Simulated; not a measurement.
**Single-point calculation of MgO**

The run: single-point calculation of MgO (P6₃/mmc, 4 atoms in the cell). Method and program: DFT, PBE, plane waves, PAW, no spin polarisation.

The structure derives from a Materials Project entry. Figures and captions count atoms from 1; the log counts them from 0 in places.

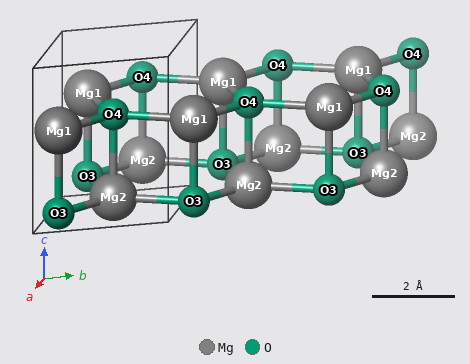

Fig. 1: The structure as given in the input (ball-and-stick view of the cell of the calculation, repeated 2 × 3 × 1, seen slightly off an axis; atoms are numbered from 1 in the order of the input). Near neighbours in the crystal (not all of them lie inside the picture): Mg has 5 O at 2.01 to 2.09 Å; O has 5 Mg at 2.01 to 2.09 Å.

Input:
```yaml
crystal:
  lattice:
    - [3.4755871125, 0.0, 0.0]
    - [-1.7377935563, 3.0099467325, 0.0]
    - [0.0, 0.0, 4.1898226437]
  atoms:
    - { symbol: Mg, position: [0.6666666667, 0.3333333333, 0.75] }
    - { symbol: Mg, position: [0.3333333333, 0.6666666667, 0.25] }
    - { symbol: O, position: [0.6666666667, 0.3333333333, 0.25] }
    - { symbol: O, position: [0.3333333333, 0.6666666667, 0.75] }
basis:
  ecutwfc: 420
kpoints:
  mp_grid: { grid: [6, 6, 6] }
hamiltonian:
  xc: pbe
scf:
  occupations: { method: fixed }
output:
  forces: true
  eigenvalues: true
  stress: true
accuracy: low
```

Launch command:
```bash
dft run input.yaml --threads 1 --pin off --max-ram 3072MiB --backend cpu --events-out ev --progress --plain --runs-dir out
```

The program's output:
```
Engine: dft, x86_64-unknown-linux-gnu
Pseudopotentials: kind: paw
Pseudopotential: Mg, paw, valence charge 10, recommended cutoff 420 eV (normal), Mg.paw
Pseudopotential: O, paw, valence charge 6, recommended cutoff 420 eV (normal), O.paw
Functional definition: PBE
  parameter kappa = 0.804
  parameter beta = 0.06672455060314922
  exchange = pbe_x(kappa = kappa, mu = beta*pi^2/3)
  correlation = pbe_c(beta = beta)
Crystal: 4 atoms, lattice volume = 43.831 Å³
Basis set: ecut = 420 eV, 825 PW (Γ), exchange–correlation on 48×48×60 points (8 copies of the dense FFT grid, shifted against one another)
Bands: 20, of which v1, the nominal top of the filled ones, is band 16 counted from 1 (15 counted from 0)
Symmetry: 24 space group operations
Space group: P63/mmc (ITA 194), of the structure as read, at distance tolerance 3.5e-5 Å
k-points: 28 of 216
Non-local potential: Mg, projectors of the file, l = 0: 3, l = 1: 2, l = 2: 1
Non-local potential: O, projectors of the file, l = 0: 2, l = 1: 2, l = 2: 1
PAW form: soft (Blöchl's): semilocal exchange-correlation on the pseudo side does not see the compensation charge
PAW one-centre angular grid: Mg, 110 points (default); XC on 64 Gauss nodes
PAW one-centre angular grid: O, 110 points (default); XC on 64 Gauss nodes
Initial density: superposition of atomic densities (neutral atoms: chi_scale 0, normalization atom), corrected by the library's trained network
Initial wavefunctions: pseudopotential atomic-orbital guess
Functional: x = pbe(κ = 0.804, μ = 0.2195149727645171), c = pbe(β = 0.06672455060314922)
SCF iter   1: F=—  HF=-4988.113866 eV  |F-HF|=—  |Δ(HF+E_count)|=         —  Δρ=1.18e-3  dr2=2.63e-4  ethr=1.77e-3  ⟨swp⟩=4.8  Hψ=2319  notcnv=0  defer=54
preconditioner: auto → Resta (q_TF=auto, 2.589 Å⁻¹)  ε∞=3.2  [insulator: Δε(μ)=3.458 eV  Ē_g=15.061 eV  n_scr=20 (ndim 8)  ℏωp=22.4 eV  f_vac=0.057  ε∞_Penn≈3.2]
SCF iter   2: F=—  HF=-4988.113668 eV  |F-HF|=—  |Δ(HF+E_count)|=   1.98e-4  Δρ=5.96e-4  dr2=7.52e-5  ethr=8.23e-7  ⟨swp⟩=2.1  Hψ=1289  notcnv=0  defer=56
SCF iter   3: F=—  HF=-4988.114224 eV  |F-HF|=—  |Δ(HF+E_count)|=   5.56e-4  Δρ=2.25e-4  dr2=1.61e-5  ethr=2.35e-7  ⟨swp⟩=3.0  Hψ=1064  notcnv=0  defer=56
SCF iter   4: F=—  HF=-4988.114242 eV  |F-HF|=—  |Δ(HF+E_count)|=   1.76e-5  Δρ=5.45e-5  dr2=8.79e-7  ethr=5.03e-8  ⟨swp⟩=3.0  Hψ=1007  notcnv=0  defer=56
SCF iter   5: F=—  HF=-4988.114242 eV  |F-HF|=—  |Δ(HF+E_count)|=   2.41e-7  Δρ=3.91e-5  dr2=4.34e-7  ethr=2.75e-9  ⟨swp⟩=2.0  Hψ=1008  notcnv=0  defer=56
SCF iter   6: F=-4988.114242 eV  HF=-4988.114242 eV  |F-HF|=1.58e-8  |Δ(HF+E_count)|=   1.42e-8  Δρ=6.91e-6  dr2=1.48e-8  ethr=3.13e-10  ⟨swp⟩=6.2  Hψ=2710  notcnv=0
SCF 1 converged in 6 iterations: F = -4988.114242 eV  dr2 = 1.48e-8
  greatest PAW one-centre occupation: 1.000 electrons in one spin orbital (limit 2), on the Mg atom at site 1 (counted from 0), in its partial waves of l = 0
```

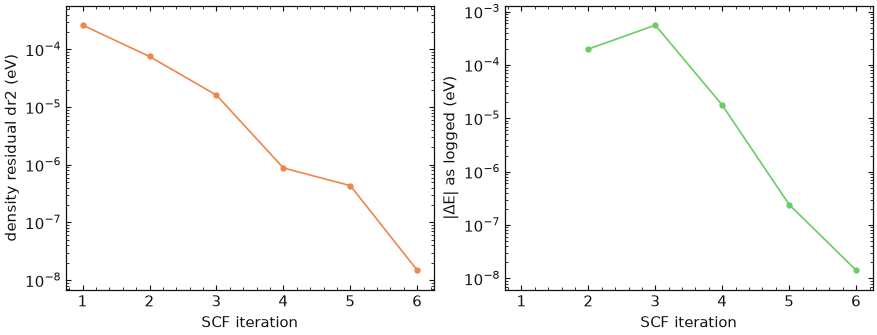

Fig. 2: Convergence of the self-consistent field: density residual dr2 and size of the energy change against the SCF iteration. The residual falls at every step.

```
SCF converged after 6 iterations
Free energy (F): -4988.114242 eV
Harris-Foulkes:  -4988.114242 eV  (|F-HF|=1.58e-8)
Internal energy: -4988.114242 eV  (E = F + TS)
E sigma→0 (E₀):  -4988.114242 eV
Fermi energy:    6.258538 eV
--- Per-component energies (eV) ---
  E_band       = -644.318450
  E_kinetic    = 510.659142
  E_local      = -3641.055962  (includes V_loc(G=0)·N_el)
  E_nonlocal   = 285.902940
  E_hartree    = 1296.857378
  E_xc         = -209.959693
  E_vxc        = -268.956795  (∫ρ·V_xc dr)
  E_paw        = -899.942195  (= ΣΔE_a)
  E_vpaw       = -124.589221  (= ΣTr[D̂ρ^β])
  E_aug_tail   = 0.005018  (compensation charges beyond the density's cutoff)
  E_ewald      = -2330.580870
  E_smearing   = -0.000000  (= −TS)
  E_closure    = 0.000000  (closes the sum)
  Σ components = -4988.114242   (vs F -4988.114242, Δ=0.00e0)
--- Forces (eV/Å), atoms counted from 1 ---
  atom   1  Mg    -0.00000000     0.00000000     0.00000000
  atom   2  Mg     0.00000000    -0.00000000     0.00000000
  atom   3  O     -0.00000000     0.00000000     0.00000000
  atom   4  O      0.00000000    -0.00000000     0.00000000
  max |Σ_I F_I| component: 1.79e-17 eV/Å
--- Stress (GPa, compression-positive) ---
        4.992089       0.000000       0.000000
       -0.000000       4.992089       0.000000
        0.000000       0.000000       4.992565
  P = ⅓ Tr σ = 4.9922 GPa (49.922 kbar)
--- Band table (eV; the first three rows and the last of 28) ---
  k-point 0: bands = ["-65.9933", "-65.9808", "-32.7818", "-32.7601", "-32.7601", "-32.7330", "-32.7330", "-32.7055", "-10.6926", "-9.2983", "2.6144", "4.5275", "4.5275", "5.4375", "5.4375", "6.2585", "9.7241", "15.7745", "18.4949", "18.8926"]
  k-point 1: bands = ["-65.9925", "-65.9816", "-32.7773", "-32.7583", "-32.7583", "-32.7348", "-32.7348", "-32.7112", "-10.5977", "-9.3881", "2.7387", "4.5833", "4.5833", "5.3715", "5.3715", "5.7512", "10.2679", "15.2608", "18.7966", "18.7966"]
  k-point 2: bands = ["-65.9902", "-65.9839", "-32.7645", "-32.7533", "-32.7533", "-32.7397", "-32.7397", "-32.7264", "-10.3384", "-9.6377", "3.1363", "4.7405", "4.7405", "4.7682", "5.1954", "5.1954", "11.4157", "14.1052", "18.8200", "18.8200"]
  k-point 27: bands = ["-65.9862", "-65.9862", "-32.7906", "-32.7906", "-32.7555", "-32.7555", "-32.7150", "-32.7150", "-9.6352", "-9.6352", "2.6569", "2.6569", "3.7720", "3.7720", "5.8622", "5.8622", "14.4299", "14.4299", "17.1715", "17.1715"]
```

Results in brief:

```json
{"quantity": "outcome", "value": "converged"}
{"quantity": "space group (tolerance 0.01 Å)", "value": "P6₃/mmc (194)"}
{"quantity": "electrons treated", "value": "32"}
{"quantity": "free energy", "value": "−4988.1142 eV"}
{"quantity": "Fermi energy", "value": "6.259 eV"}
{"quantity": "gap on the k-point mesh", "value": "3.47 eV"}
{"quantity": "pressure", "value": "4.99 GPa"}
{"quantity": "largest force (length of the vector)", "value": "under 0.001 eV/Å"}
{"quantity": "hardware", "value": "1 thread of Intel Xeon (Sapphire Rapids), 32 GiB of memory available, shared host"}
{"quantity": "wall time", "value": "1 s"}
{"quantity": "peak memory", "value": "0.32 GiB"}
```

Notes:

Settings chosen away from the usual ones: accuracy set to low. These settings are looser than, or depart from, a standard set-up, so the numbers are not reference values for this system. The input asks for low accuracy.
